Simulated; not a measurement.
# Ga2O3 (C2/m): a sound gap and some common mistakes

How do typical input mistakes show in the output? The test case is Ga2O3 (C2/m).

Calculated with an electronic-structure code; DFT, r2SCAN, plane waves, PAW.

## (1) Set-up

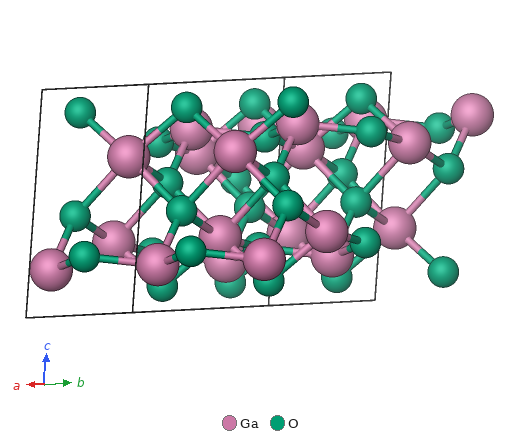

Start, viewed slightly off an axis; gallium pink, oxygen teal. 1×2×1 cells are drawn. This picture shows the conventional cell, with its axes. Some periodic images of atoms are drawn too.

The cell and positions come from the Crystallography Open Database and are kept as given unless a step says otherwise. The default PAW set here is soft_2. Its files were made with PBE.

## (2) The sound run: r2SCAN bands

The cheap functional maps the bands first; the places of the edges decide which points the dearer methods must see.

File input.yaml:

```yaml
crystal:
  lattice:
    - [6.107, -1.51855, 0.0]
    - [6.107, 1.51855, 0.0]
    - [-1.3859888959, 0.0, 5.630008738]
  atoms:
    - { symbol: Ga, position: [0.0905, 0.0905, 0.7946] }
    - { symbol: Ga, position: [0.9095, 0.9095, 0.2054] }
    - { symbol: Ga, position: [0.65866, 0.65866, 0.31402] }
    - { symbol: Ga, position: [0.34134, 0.34134, 0.68598] }
    - { symbol: O, position: [0.1645, 0.1645, 0.1098] }
    - { symbol: O, position: [0.8355, 0.8355, 0.8902] }
    - { symbol: O, position: [0.1733, 0.1733, 0.5632] }
    - { symbol: O, position: [0.8267, 0.8267, 0.4368] }
    - { symbol: O, position: [0.4959, 0.4959, 0.2566] }
    - { symbol: O, position: [0.5041, 0.5041, 0.7434] }
kpoints:
  mp_grid: { grid: [8, 8, 4] }
  band_path:
    path:
      - [[0.0, 0.0, 0.0], [-0.2663944, 0.2663944, 0.0]]
      - [[-0.7336056, -0.2663944, 0.0], [-0.5, -0.5, 0.0], [0.0, 0.0, 0.0], [-0.5, -0.5, 0.5], [-0.74186107, -0.25813893, 0.5]]
      - [[-0.25813893, 0.25813893, 0.5], [0.0, 0.0, 0.5], [0.0, 0.0, 0.0]]
      - [[-0.5, 0.0, 0.5], [0.0, 0.0, 0.0], [-0.5, 0.0, 0.0]]
    npoints: 10
hamiltonian:
  xc: r2scan
scf:
  occupations: { method: fermi_dirac, width: 0.02 }
  n_extra_bands: 7
output:
  eigenvalues: true
  forces: true
  stress: true
  write_density: true
  write_potential: true
  elf: true
  volumetric_format: npy
```

On the command line:

```console
> dft run input.yaml --threads 3 --pin off --max-ram 92160MiB --backend cuda --events-out ev --progress --plain --runs-dir out --devices 1 --max-vram 13GiB
```

Numbers of over 12 decimals in the logs are rounded to 6 here.

Output:

```text
basis.fft_grid_basis auto: the FFT boxes are laid along the combinations [[1, -1, 0], [0, 1, 0], [0, 0, 1]] of the cell's own vectors, 3.037, 6.293 and 5.798 Å long. The dense box has 24×48×45 points. Along the cell's own vectors, as sized, it would have 48×48×45, 2.00 times as many. Of the 4 symmetry operations that the crystal satisfies within crystal.symmetry.tolerance (time reversal apart; of a slab, those that k [...]
scf.n_extra_bands = 7 over 44 filled bands (N_el = 88.0): the run solves 51 bands
GPUs: using 1 of 1 available (devices: 1).
Engine: dft, x86_64-unknown-linux-gnu
Pseudopotentials: kind: paw
Pseudopotential: Ga, paw, valence charge 13, recommended cutoff 500 eV (meta_gga), Ga.paw
Pseudopotential: O, paw, valence charge 6, recommended cutoff 500 eV (meta_gga), O.paw
Functional definition: r2SCAN
  parameter k0 = 0.174
  parameter k1 = 0.065
  parameter a1 = 4.9479
  exchange = r2scan_x(k0 = k0, k1 = k1, a1 = a1)
  correlation = r2scan_c
device memory: the entry about to start is reckoned to put 4.1 GiB on a device that reports 25.9 GiB free (of which the cap on the GPU budget leaves the run 13.0 GiB)
GPU FFT provider: cuFFT
GPU libraries: cuBLAS 13.8.2, cuFFT 12.4.0, cuSOLVER 12.3.4
Crystal: 10 atoms, lattice volume = 104.423 Å³
Basis set: ecut = 500 eV, 2661 PW (Γ), FFT grids on a1−a2, a2, a3, exchange–correlation on 96×192×180 points (64 copies of the dense FFT grid, shifted against one another)
Bands: 51, of which v1, the nominal top of the filled ones, is band 44 counted from 1 (43 counted from 0)
Symmetry: 4 space group operations
Space group: C2/m (ITA 12), of the structure as read, at distance tolerance 4.7e-5 Å
k-points: 78 of 256
Non-local potential: Ga, projectors of the file, l = 0: 2, l = 1: 2, l = 2: 3, l = 3: 1
Non-local potential: O, projectors of the file, l = 0: 2, l = 1: 2, l = 2: 1
PAW form: soft (Blöchl's): semilocal exchange-correlation on the pseudo side does not see the compensation charge
PAW frozen core: Ga, regenerated for the run's functional (the file was generated under x = pbe(κ = 0.804, μ = 0.219515), c = pbe(β = 0.066725))
PAW frozen core: O, regenerated for the run's functional (the file was generated under x = pbe(κ = 0.804, μ = 0.219515), c = pbe(β = 0.066725))
PAW one-centre angular grid: Ga, 590 points (default); XC on 160 Gauss nodes
PAW one-centre angular grid: O, 302 points (default); XC on 160 Gauss nodes
Initial density: superposition of atomic densities (neutral atoms: chi_scale 0, normalization atom), corrected by the library's trained network
Initial wavefunctions: pseudopotential atomic-orbital guess
GPU buffer pool allocated for 51840 grid points (all kernels)
[...]
SCF iter   6: F=—  HF=-18577.838629 eV  |F-HF|=—  |Δ(HF+E_count)|=   3.06e-4  Δρ=5.18e-5  dr2=2.12e-6  dr2_τ=2.90e-7  ethr=1.60e-8  ⟨swp⟩=2.0  Hψ=7246  notcnv=0  defer=164
SCF iter   7: F=—  HF=-18577.838629 eV  |F-HF|=—  |Δ(HF+E_count)|=   6.73e-7  Δρ=1.33e-5  dr2=1.66e-7  dr2_τ=1.08e-8  ethr=2.41e-9  ⟨swp⟩=2.0  Hψ=7189  notcnv=0  defer=164
SCF iter   8: F=-18577.838629 eV  HF=-18577.838629 eV  |F-HF|=1.66e-8  |Δ(HF+E_count)|=   1.29e-7  Δρ=5.04e-6  dr2=2.61e-8  dr2_τ=1.85e-9  ethr=1.14e-10  ⟨swp⟩=14.9  Hψ=35821  notcnv=0
SCF 1 converged in 8 iterations: F = -18577.838629 eV  dr2 = 2.61e-8
[...]
device memory: the entry about to start is reckoned to put 2.6 GiB on a device that reports 22.8 GiB free (of which the cap on the GPU budget leaves the run 13.0 GiB)
NSCF: frozen V_eff on 94 k-points
SCF converged after 8 iterations
Free energy (F): -18577.838629 eV
Harris-Foulkes:  -18577.838629 eV  (|F-HF|=1.66e-8)
Internal energy: -18577.838629 eV  (E = F + TS)
E sigma→0 (E₀):  -18577.838629 eV
Fermi energy:    9.334995 eV
--- Per-component energies (eV) ---
  E_band       = -151.292056
  E_kinetic    = 1525.661097
  E_local      = -9105.869611  (includes V_loc(G=0)·N_el)
  E_nonlocal   = 2029.773542
  E_hartree    = 4101.648440
  E_xc         = -684.277251
  E_vxc        = -863.634108  (∫ρ·V_xc dr)
  E_paw        = -9017.203358  (= ΣΔE_a)
  E_vpaw       = -1992.250424  (= ΣTr[D̂ρ^β])
  E_aug_tail   = 0.006025  (compensation charges beyond the density's cutoff)
  E_vtau       = 51.719231  (kinetic-family band-sum trace: ∫τ·v_τ [+ j·A + Jᵃ·Aᵃ] dr)
  E_ewald      = -7424.773589
  E_core_change = -2.803925  (= ΣΔE_core)
  E_smearing   = -0.000000  (= −TS)
  E_closure    = 0.000000  (closes the sum)
  Σ components = -18577.838629   (vs F -18577.838629, Δ=0.00e0)
--- Forces (eV/Å), atoms counted from 1 ---
  atom   1  Ga     0.09816277    -0.00000000     0.04867476
  atom   2  Ga    -0.09816277     0.00000000    -0.04867476
  atom   3  Ga     0.01170286    -0.00000000     0.07367168
  atom   4  Ga    -0.01170286     0.00000000    -0.07367168
  atom   5  O     -0.00621269     0.00000000    -0.11013792
  atom   6  O      0.00621269    -0.00000000     0.11013792
  atom   7  O     -0.02503147     0.00000000     0.00192798
  atom   8  O      0.02503147    -0.00000000    -0.00192798
  atom   9  O      0.09901952     0.00000000    -0.01240091
  atom  10  O     -0.09901952    -0.00000000     0.01240091
  max |Σ_I F_I| component: 2.78e-17 eV/Å
--- Stress (GPa, compression-positive) ---
        1.342234       0.000000      -0.063648
        0.000000       1.335731      -0.000000
       -0.063643      -0.000000       1.093659
  P = ⅓ Tr σ = 1.2572 GPa (12.572 kbar)
--- Band table (eV; the first three rows and the last of 78) ---
  k-point 0: bands = [... 40 lower, 7.1188, 7.2925, 7.4917, 7.7446, 10.8600, 14.2332, 15.2379, 15.3811, ... 3 higher]
  k-point 1: bands = [... 40 lower, 7.1380, 7.2284, 7.2953, 7.5077, 11.7641, 14.3914, 15.1070, 15.4712, ... 3 higher]
  k-point 2: bands = [... 40 lower, 7.1117, 7.1538, 7.2979, 7.4616, 13.2521, 13.3628, 15.3152, 15.8351, ... 3 higher]
  k-point 77: bands = [... 40 lower, 7.1536, 7.1763, 7.1838, 7.7603, 13.6931, 13.8059, 14.8149, 15.1321, ... 3 higher]
```

The job ended after 28 s (1 × NVIDIA H100 80GB HBM3 (shared by 6 runs) with 3 threads of AMD EPYC 7R13 (Zen 3), shared host; peak memory 1.2 GiB).

In the SCF lines HF is the Harris–Foulkes energy and dr2 the Hartree energy of the density residual, in eV; the loop may stop once dr2 is under the threshold and the program's other checks hold. Hψ counts applications of the Hamiltonian.

Numbers from this step:

```yaml
pressure: 1.257 GPa
filled_bands: 44
gap: 3.085 eV
valence_top_at: k = (-0.548, -0.452, 0.500)
conduction_bottom_at: Γ
least_direct_gap: 3.115 eV
```

The gap is indirect, with the least direct gap 0.03 eV higher.

## (3) Faulty input 1

File input.yaml:

```yaml
crystal:
  lattice:
    - [11.5405572927, -2.8696435692, 0.0]
    - [11.5405572927, 2.8696435692, 0.0]
    - [-2.6191393909, 0.0, 10.6391744554]
  atoms:
    - { symbol: Ga, position: [0.0905, 0.0905, 0.7946] }
    - { symbol: Ga, position: [0.9095, 0.9095, 0.2054] }
    - { symbol: Ga, position: [0.65866, 0.65866, 0.31402] }
    - { symbol: Ga, position: [0.34134, 0.34134, 0.68598] }
    - { symbol: O, position: [0.1645, 0.1645, 0.1098] }
    - { symbol: O, position: [0.8355, 0.8355, 0.8902] }
    - { symbol: O, position: [0.1733, 0.1733, 0.5632] }
    - { symbol: O, position: [0.8267, 0.8267, 0.4368] }
    - { symbol: O, position: [0.4959, 0.4959, 0.2566] }
    - { symbol: O, position: [0.5041, 0.5041, 0.7434] }
kpoints:
  mp_grid: { grid: [4, 4, 2] }
hamiltonian:
  xc: r2scan
scf:
  occupations: { method: fermi_dirac, width: 0.1 }
  n_extra_bands: 7
  max_iter: 50
output:
  eigenvalues: true
  forces: true
  stress: true
```

Output:

```text
[...]
GPUs: using 1 of 1 available (devices: 1).
[...]
GPU FFT provider: cuFFT
GPU libraries: cuBLAS 13.8.2, cuFFT 12.4.0, cuSOLVER 12.3.4
Crystal: 10 atoms, lattice volume = 704.681 Å³
Basis set: ecut = 500 eV, 17919 PW (Γ), FFT grids on a1−a2, a2, a3, exchange–correlation on 180×360×320 points (64 copies of the dense FFT grid, shifted against one another)
Bands: 51, of which v1, the nominal top of the filled ones, is band 44 counted from 1 (43 counted from 0)
Symmetry: 4 space group operations
[...]
k-points: 14 of 32
[...]
GPU buffer pool allocated for 324000 grid points (all kernels)
GPU transforms: local potential and band sums: pruned to the plane-wave sphere, on 45×90×80
[...]
SCF iter   1: F=—  HF=-18531.794775 eV  |F-HF|=—  |Δ(HF+E_count)|=         —  Δρ=3.34e-2  dr2=1.81e1  dr2_τ=6.02e-1  ethr=1.77e-3  ⟨swp⟩=5.9  Hψ=2445  notcnv=0
[...]
SCF iter  14: F=-18531.888970 eV  HF=-18531.888970 eV  |F-HF|=2.37e-8  |Δ(HF+E_count)|=  3.42e-10  Δρ=1.68e-6  dr2=3.99e-8  dr2_τ=1.03e-9  ethr=1.14e-10  ⟨swp⟩=8.2  Hψ=2653  notcnv=0
SCF 1 converged in 14 iterations: F = -18531.888970 eV  dr2 = 3.99e-8
[...]
SCF converged after 14 iterations
Free energy (F): -18531.888970 eV
[...]
Internal energy: -18530.130063 eV  (E = F + TS)
E sigma→0 (E₀):  -18531.009516 eV
Entropy (-TS):   -1.758907 eV (-175.891 meV/atom)
Fermi energy:    -3.903746 eV
[...]
--- Forces (eV/Å), atoms counted from 1 ---
  atom   1  Ga    -0.08829803     0.00000000    -0.01358106
  atom   2  Ga     0.08829803    -0.00000000     0.01358106
  atom   3  Ga     0.00293759     0.00000000    -0.07440819
  atom   4  Ga    -0.00293759    -0.00000000     0.07440819
  atom   5  O     -0.27343383     0.00000000    -0.07394322
  atom   6  O      0.27343383    -0.00000000     0.07394322
  atom   7  O     -0.03179201    -0.00000000     0.11782590
  atom   8  O      0.03179201     0.00000000    -0.11782590
  atom   9  O     -0.20522715     0.00000000    -0.12121366
  atom  10  O      0.20522715    -0.00000000     0.12121366
  max |Σ_I F_I| component: 2.78e-17 eV/Å
--- Stress (GPa, compression-positive) ---
       -1.985942       0.000000      -0.049837
        0.000000      -2.230033       0.000000
       -0.049837       0.000000      -2.004192
  P = ⅓ Tr σ = -2.0734 GPa (-20.734 kbar)
--- Band table (eV; the first three rows and the last of 14) ---
  k-point 0: bands = [... 40 lower, -4.0250, -4.0050, -3.9877, -3.9831, -3.9731, -3.9679, -3.9626, -3.9327, ... 3 higher]
  k-point 1: bands = [... 40 lower, -4.0039, -3.9988, -3.9876, -3.9839, -3.9781, -3.9697, -3.9602, -3.9364, ... 3 higher]
  k-point 2: bands = [... 40 lower, -4.0135, -4.0001, -3.9883, -3.9819, -3.9731, -3.9648, -3.9434, -3.9207, ... 3 higher]
  k-point 13: bands = [... 40 lower, -4.0038, -3.9975, -3.9925, -3.9905, -3.9702, -3.9652, -3.9649, -3.9607, ... 3 higher]
```

Elapsed: 9.1 s, on 1 × NVIDIA H100 80GB HBM3 (shared by 6 runs) with 3 threads; peak memory 1.2 GiB; 13 s of CPU time.

It printed:

```
Fermi energy     : -3.904 eV
pressure         : -2.073 GPa
gap              : -0.005825 eV
least direct gap : 8.47e-4 eV
```

**Question.** What is wrong here?

The run ended normally, though the input holds a fault or crude settings.

The fault: lattice typed in bohr. The numbers were read as ångström, so the cell is 1.89 times too long in every direction and the atoms are nearly free. The gap by band count reads -0.01 eV (the bands overlap) against 3.08 eV.

## (4) Faulty input 2

input.yaml, as its differences from that of step 3:

```diff
@@ -2,5 +2,5 @@
   lattice:
-    - [11.5405572927, -2.8696435692, 0.0]
-    - [11.5405572927, 2.8696435692, 0.0]
-    - [-2.6191393909, 0.0, 10.6391744554]
+    - [6.107, -1.51855, 0.0]
+    - [6.107, 1.51855, 0.0]
+    - [-1.3859888959, 0.0, 5.630008738]
   atoms:
@@ -17,3 +17,15 @@
 kpoints:
-  mp_grid: { grid: [4, 4, 2] }
+  mp_grid: { grid: [8, 8, 4] }
+  band_path:
+    path:
+      - [0.0, 0.0, 0.0]
+      - [-0.2663944, 0.2663944, 0.0]
+      - [-0.7336056, -0.2663944, 0.0]
+      - [-0.5, -0.5, 0.0]
+      - [-0.5, -0.5, 0.5]
+      - [-0.74186107, -0.25813893, 0.5]
+      - [-0.25813893, 0.25813893, 0.5]
+      - [0.0, 0.0, 0.5]
+      - [-0.548372214, -0.451627786, 0.5]
+    npoints: 1
 hamiltonian:
@@ -21,5 +33,5 @@
 scf:
-  occupations: { method: fermi_dirac, width: 0.1 }
+  occupations: { method: fixed }
   n_extra_bands: 7
-  max_iter: 50
+  max_iter: 3
 output:
```

Output:

```text
basis.fft_grid_basis auto: the FFT boxes are laid along the combinations [[1, -1, 0], [0, 1, 0], [0, 0, 1]] of the cell's own vectors, 3.037, 6.293 and 5.798 Å long. The dense box has 24×48×45 points. Along the cell's own vectors, as sized, it would have 48×48×45, 2.00 times as many. Of the 4 symmetry operations that the crystal satisfies within crystal.symmetry.tolerance (time reversal apart; of a slab, those that k [...]
scf.n_extra_bands = 7 over 44 filled bands (N_el = 88.0): the run solves 51 bands
GPUs: using 1 of 1 available (devices: 1).
Engine: dft, x86_64-unknown-linux-gnu
Pseudopotentials: kind: paw
Pseudopotential: Ga, paw, valence charge 13, recommended cutoff 500 eV (meta_gga), Ga.paw
Pseudopotential: O, paw, valence charge 6, recommended cutoff 500 eV (meta_gga), O.paw
Functional definition: r2SCAN
  parameter k0 = 0.174
  parameter k1 = 0.065
  parameter a1 = 4.9479
  exchange = r2scan_x(k0 = k0, k1 = k1, a1 = a1)
  correlation = r2scan_c
device memory: the entry about to start is reckoned to put 4.1 GiB on a device that reports 34.7 GiB free (of which the cap on the GPU budget leaves the run 13.0 GiB)
GPU FFT provider: cuFFT
GPU libraries: cuBLAS 13.8.2, cuFFT 12.4.0, cuSOLVER 12.3.4
Crystal: 10 atoms, lattice volume = 104.423 Å³
Basis set: ecut = 500 eV, 2661 PW (Γ), FFT grids on a1−a2, a2, a3, exchange–correlation on 96×192×180 points (64 copies of the dense FFT grid, shifted against one another)
Bands: 51, of which v1, the nominal top of the filled ones, is band 44 counted from 1 (43 counted from 0)
Symmetry: 4 space group operations
Space group: C2/m (ITA 12), of the structure as read, at distance tolerance 4.7e-5 Å
k-points: 78 of 256
Non-local potential: Ga, projectors of the file, l = 0: 2, l = 1: 2, l = 2: 3, l = 3: 1
Non-local potential: O, projectors of the file, l = 0: 2, l = 1: 2, l = 2: 1
PAW form: soft (Blöchl's): semilocal exchange-correlation on the pseudo side does not see the compensation charge
PAW frozen core: Ga, regenerated for the run's functional (the file was generated under x = pbe(κ = 0.804, μ = 0.219515), c = pbe(β = 0.066725))
PAW frozen core: O, regenerated for the run's functional (the file was generated under x = pbe(κ = 0.804, μ = 0.219515), c = pbe(β = 0.066725))
PAW one-centre angular grid: Ga, 590 points (default); XC on 160 Gauss nodes
PAW one-centre angular grid: O, 302 points (default); XC on 160 Gauss nodes
Initial density: superposition of atomic densities (neutral atoms: chi_scale 0, normalization atom), corrected by the library's trained network
Initial wavefunctions: pseudopotential atomic-orbital guess
GPU buffer pool allocated for 51840 grid points (all kernels)
GPU transforms: local potential: pruned to the plane-wave sphere, on 24×45×45; band sums: pruned to the plane-wave sphere, on 24×48×45
Functional: x = r2scan, c = r2scan; τ floored in thin density (d = 2e-4 eV/Å³)
SCF iter   1: F=—  HF=-18577.669584 eV  |F-HF|=—  |Δ(HF+E_count)|=         —  Δρ=1.36e-2  dr2=8.53e-2  dr2_τ=4.03e-1  ethr=1.77e-3  ⟨swp⟩=10.0  Hψ=35753  notcnv=0
preconditioner: auto → Resta (q_TF=auto, 2.652 Å⁻¹)  ε∞=4.6  [insulator: Δε(μ)=3.106 eV  Ē_g=17.958 eV  n_scr=34 (ndim 8)  ℏωp=34.1 eV  f_vac=0.015  ε∞_Penn≈4.6]
SCF iter   2: F=—  HF=-18577.839429 eV  |F-HF|=—  |Δ(HF+E_count)|=   1.70e-1  Δρ=6.75e-3  dr2=2.62e-2  dr2_τ=9.84e-4  ethr=9.70e-5  ⟨swp⟩=6.9  Hψ=25245  notcnv=0
SCF iter   3: F=—  HF=-18577.838972 eV  |F-HF|=—  |Δ(HF+E_count)|=   4.58e-4  Δρ=3.50e-3  dr2=4.33e-3  dr2_τ=5.18e-4  ethr=2.98e-5  ⟨swp⟩=5.7  Hψ=23373  notcnv=0
Error: did not converge after 3 iterations: dr2 = 4.33e-3 (threshold 1.00e-7), under the density mixer `msr1`, which `scf.mixing.algorithm: auto` chose by the deck's other keys (type `scf.mixing.algorithm: msr1` to keep it); at k-index 0, counted from 0 in this SCF's own list of k-points, the highest band that the last eigensolve's fill by count filled, 7.738084 eV, and the lowest that it left empty, 10.851832 eV, la [...]
```

Elapsed: 15 s, on 1 × NVIDIA H100 80GB HBM3 (shared by 6 runs) with 3 threads; peak memory 0.91 GiB.

What is wrong here?

No converged result was reached; the numbers in the log don't describe the system.

The program's message: “Error: did not converge after 3 iterations: dr2 = 4.33e-3 (threshold 1.00e-7), under the density mixer `msr1`, which `scf.mixing.algorithm: auto` chose by the deck's other keys (type `scf.mixing.algor …”

The fault: too few SCF iterations. The loop ends before the density is self-consistent.

(Part 1 of 2 ends here.)

[Paths, hosts, dates, memory and timing lines, banners, echoed tables and standing remarks are left out of the program output.]

[Logs are printed without paths, hosts, clocks, repeated set-up lines and the standing remarks that a program may print on its own settings, such as how far it seeks lower states.]

[Runs of the session that timed out or met a known fault of the program may be left out.]

[Cells called generated may have been cut or substituted from an entry of the Crystallography Open Database or the Materials Project.]

[Hosts, paths, dates, database ids (printed as entryN), source tags and the programs' standing remarks are cut or masked in the printed files.]
